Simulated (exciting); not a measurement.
# B K-edge absorption of BAsO4, all-electron BSE, part 3 of 3

How far do the exchange and direct terms reshape the B K edge of BAsO4?

exciting sodium; X-ray absorption, core-level Bethe-Salpeter equation, exchange and statically screened direct term, Tamm-Dancoff, all-electron LAPW+lo LDA.

So far. Step 6 (Exchange alone): Maxima (height): 8.8 eV (0.71), 14.3 eV (0.28), 15.6 eV (0.30), 17.1 eV (0.29) and 19.0 eV (0.24); 1 lower ones aren't listed. The spectrum differs from the independent-particle run by 15 % r.m.s. The highest maximum lies at 8.8 eV (0.71), against 8.5 eV (0.78). Step 7 (Direct term alone): Maxima (height): -1.0 eV (1.44), 0.8 eV (0.89) and 3.9 eV (0.61). The spectrum differs from the singlet run by 29 % r.m.s. The highest maximum lies at -1.0 eV (1.44), against -0.8 eV (1.00).

The database entry behind the starting cell is an old determination (1934), so it need not match the best structure at ambient conditions.

**9. Coarser mesh**

Changed against the first singlet run: k mesh from 3×3×4 to 2×2×3.

Input file input.xml:

```
<input>
  <title>BAsO4</title>
  <structure speciespath="." autormt="false" epslat="1.0e-5">
    <crystal>
      <basevect>-4.2121995310 4.2121995310 6.4212893703</basevect>
      <basevect>4.2121995310 -4.2121995310 6.4212893703</basevect>
      <basevect>4.2121995310 4.2121995310 -6.4212893703</basevect>
    </crystal>
    <species speciesfile="As.xml" rmt="1.765">
      <atom coord="0.0000000000 0.0000000000 0.0000000000"/>
    </species>
    <species speciesfile="O.xml" rmt="1.279">
      <atom coord="0.0200000000 0.6000000000 0.9000000000"/>
      <atom coord="0.8800000000 0.9800000000 0.5800000000"/>
      <atom coord="0.7000000000 0.1200000000 0.1000000000"/>
      <atom coord="0.4000000000 0.3000000000 0.4200000000"/>
    </species>
    <species speciesfile="B.xml" rmt="1.447">
      <atom coord="0.7500000000 0.2500000000 0.5000000000"/>
    </species>
  </structure>
  <groundstate do="skip" xctype="LDA_PW" ngridk="4 4 4" rgkmax="7" gmaxvr="15" nempty="8" swidth="0.001" maxscl="100" epsengy="1e-5"/>
  <xs xstype="BSE" ngridk="2 2 3" ngridq="2 2 3" vkloff="0.097 0.273 0.493" rgkmax="7" nempty="29" gqmax="3" lmaxapwwf="5" lmaxemat="2" broad="0.01654" tevout="true">
    <energywindow intv="6.007 7.624" points="439"/>
    <screening screentype="full" nempty="50"/>
    <BSE xas="true" xasspecies="3" xasatom="1" xasedge="K" bsetype="singlet" nstlxas="1 25"/>
    <qpointset>
      <qpoint>0 0 0</qpoint>
    </qpointset>
    <plan>
      <doonly task="xsgeneigvec"/>
      <doonly task="writepmatxs"/>
      <doonly task="scrgeneigvec"/>
      <doonly task="scrwritepmat"/>
      <doonly task="screen"/>
      <doonly task="scrcoulint"/>
      <doonly task="exccoulint"/>
    </plan>
  </xs>
</input>
```

Input file input.xml for the last start (plan only):

```
  <plan>
    <doonly task="bse"/>
  </plan>
```

Started as:

```bash
$ OMP_NUM_THREADS=1 mpirun -n 2 exciting
$ OMP_NUM_THREADS=2 exciting
```

Numbers of over 12 decimals in the logs are rounded to 6 here.

The log of the run:

```text
| EXCITING SODIUM started for task xsgeneigvec ( 301)                          =
One-shot GS runs for BSE calculations
One-shot GS runs for k+qmt/2 grids
Info(xsgeneigvec): Generating eigenvectors for Q-point      1
Info(xsgeneigvec): Generation of eigenvectors finished
| EXCITING SODIUM started for task writepmatxs ( 320)                          =
Info(writepmatxs): Momentum matrix elements finished
| EXCITING SODIUM started for task scrgeneigvec ( 401)                         =
One-shot GS runs for BSE calculations
One-shot GS runs for k+qmt/2 grids
[...]
Info(setup_bse_block): Setting up RR part of hamiltonian
Info(setup_bse_block): Singlet spin state
Info(bse): Diagonalizing RR Hamiltonian (TDA)
Info(bse): Invoking Lapack routine ZHEEVR
       600 eigen solutions found in the interval:
         i1=       1 i2=     600
Info(bse): Writing excition energies and oscillator strengths to text file.
Info(makespectrum_dist): Making spectrum using formula for coupling with time reversed AR basis.
Info(makespectrum_dist): Using formalism for vanishing momentum transfer.
Info(writederived): Writing quantities derived from the macroscopic dielectric function.
Info(bselauncher): Spectrum finished for iqmt=  1
Info(bselauncher): All done for BSE type singlet
```

The job ended after 5.4 min (2 MPI ranks of Arm Neoverse V1, shared host).

Wall time by task: xsgeneigvec 23 s, writepmatxs 4.6 s, scrgeneigvec 23 s, scrwritepmat 4.7 s, screen 99 s, scrcoulint 49 s, exccoulint 1.9 min, bse 1.1 s.

These settings are cheaper. The spectrum differs from the singlet run by 3 % r.m.s. The highest maximum lies at -0.8 eV (0.95), against -0.8 eV (1.00). The first bright state moves from -0.92 to -1.23 eV. The lowest bare transition of this run lies at 0.34 eV, against 0.20. A coarse mesh samples few band energies, and it inflates the long-range part of the attraction.

```csv
E (eV),first run,this run
-5.0,0.02,0.02
-4.0,0.03,0.03
-3.0,0.06,0.06
-2.0,0.16,0.16
-1.0,0.88,0.82
0.0,0.75,0.73
1.0,0.91,0.92
2.0,0.34,0.37
3.0,0.43,0.45
4.0,0.70,0.71
5.0,0.31,0.32
6.0,0.19,0.19
7.0,0.13,0.12
8.0,0.11,0.11
9.0,0.10,0.11
10.0,0.12,0.12
11.0,0.11,0.10
12.0,0.09,0.09
13.0,0.11,0.10
14.0,0.10,0.11
15.0,0.09,0.11
16.0,0.08,0.08
17.0,0.07,0.06
18.0,0.07,0.07
19.0,0.05,0.06
```

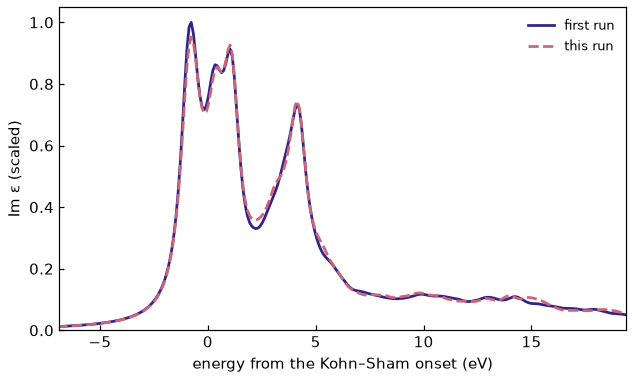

This run beside the first singlet run.

**10. The levels of theory side by side**

```csv
level,curve passes 0.15 (eV),highest maximum (eV),its height
IP,3.0,8.5,0.78
RPA,3.2,8.8,0.71
direct only,-2.4,-1.0,1.44
singlet,-2.0,-0.8,1.00
```

```csv
E (eV),IP,RPA,direct only,singlet
-5.0,0.00,0.00,0.03,0.02
-4.0,0.01,0.00,0.05,0.03
-3.0,0.01,0.01,0.09,0.06
-2.0,0.01,0.01,0.27,0.16
-1.0,0.01,0.01,1.43,0.88
0.0,0.02,0.02,0.76,0.75
1.0,0.07,0.06,0.84,0.91
2.0,0.06,0.05,0.30,0.34
3.0,0.15,0.12,0.43,0.43
4.0,0.25,0.21,0.60,0.70
5.0,0.14,0.12,0.22,0.31
6.0,0.19,0.14,0.15,0.19
7.0,0.29,0.22,0.11,0.13
8.0,0.68,0.50,0.09,0.11
9.0,0.68,0.68,0.09,0.10
10.0,0.49,0.52,0.10,0.12
11.0,0.39,0.42,0.10,0.11
12.0,0.33,0.36,0.08,0.09
13.0,0.28,0.31,0.10,0.11
14.0,0.25,0.27,0.09,0.10
15.0,0.23,0.25,0.08,0.09
16.0,0.25,0.28,0.07,0.08
17.0,0.26,0.29,0.06,0.07
18.0,0.22,0.25,0.06,0.07
19.0,0.21,0.24,0.05,0.05
```

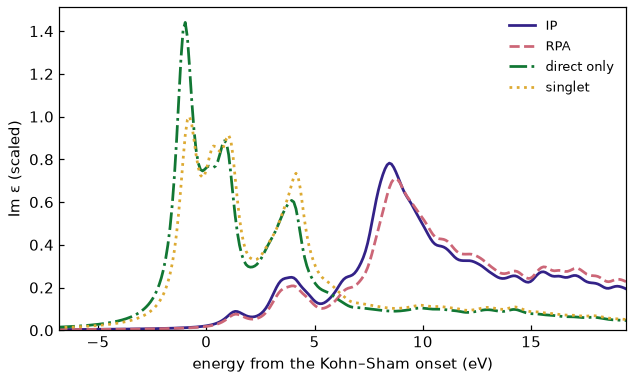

The spectrum at each level.

**11. Outcome**

```
absorber and edge   : B K, atom 6
surroundings        : 4 O at 1.49 Å (distorted tetrahedral, site symmetry -4)
first bright state  : -0.92 eV from the Kohn–Sham onset, on this mesh
highest maximum     : -0.8 eV
cost of the BSE run : 28 min on 2 MPI ranks of Arm Neoverse V1, shared host; the last task ran on as many threads
```

Is a core exciton bound? Yes on this mesh: the first bright state (over 5 % of the brightest) lies at -0.92 eV from the Kohn–Sham onset and at -1.12 eV from the lowest bare transition of its own mesh; weaker or dark states reach down to -1.14 eV. Exchange alone changes the independent-particle spectrum by 15 % r.m.s. Leaving exchange out of the full kernel changes the spectrum by 29 % r.m.s. With 36 k points the binding energies are rough, and fine structure above the first lines is partly noise of the mesh. The kernel cutoff is low for a compact core orbital, so the effect of exchange is a lower bound. The zero comes from the unshifted 4×4×4 ground-state mesh; it is exact only where the band minimum lies on that mesh. The Kohn–Sham onset, 175 eV, is no photon energy (tabulated edge of the element: 188 eV): the scale needs a rigid shift. No quasiparticle correction widens the gap or stretches the bands. Vibrations and energy-dependent lifetimes are left out. The structure is a published determination, not relaxed.

[Banner, clock and machine lines of the logs are left out without a mark of their own.]

[Logs are printed without paths, hosts, clocks, repeated set-up lines and the standing remarks that a program may print on its own settings, such as how far it seeks lower states.]

[Hosts, paths, dates, database ids (printed as entryN), source tags and the programs' standing remarks are cut or masked in the printed files.]
